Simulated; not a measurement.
# InP: filled and empty states in two spectra

InP, cubic, space group F4̄3m (No. 216); a = 5.861 Å. Calculated with the r²SCAN functional (a plane-wave cutoff of 500 eV and 8 × 8 × 8 k-points); the density of states was taken on 14 × 14 × 14 k-points. Each shell's density of states is weighted with its atomic cross section and broadened (Gaussian of 0.2 eV, Lorentzian of 0.05 eV). The inverse spectrum is the broadened density of empty states without matrix elements.

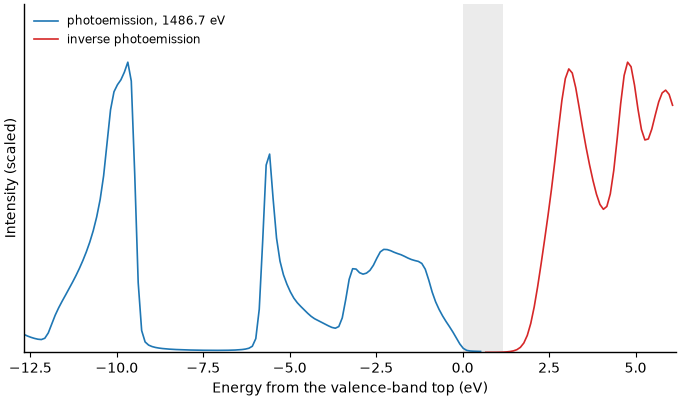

The levels leave a gap of 1.2 eV (shaded). Read at a tenth of each curve's maximum in the plot, the two spectra stand 2.4 eV apart: the photoemission edge lies 0.5 eV below the highest filled state and the inverse spectrum sets in 0.8 eV above the lowest empty state, since few states lie there. By the density of states the highest filled states are mostly P 3p (81 %) with In 5p (15 %). Weighted with their cross sections, the filled states in the plot are a mix of P 3s (33 %), P 3p (21 %) and In 4d (17 %).

r²SCAN as a rule gives too small a gap. Spin–orbit coupling is left out; with In it would split and shift some states.

Cost of the run (SCF, bands and DOS, r2SCAN, InP, 2 atoms, k-mesh 8×8×8, cutoff 500 eV, dense mesh 14×14×14): 12 s of wall time on 2 threads of Arm Neoverse V2, shared host.
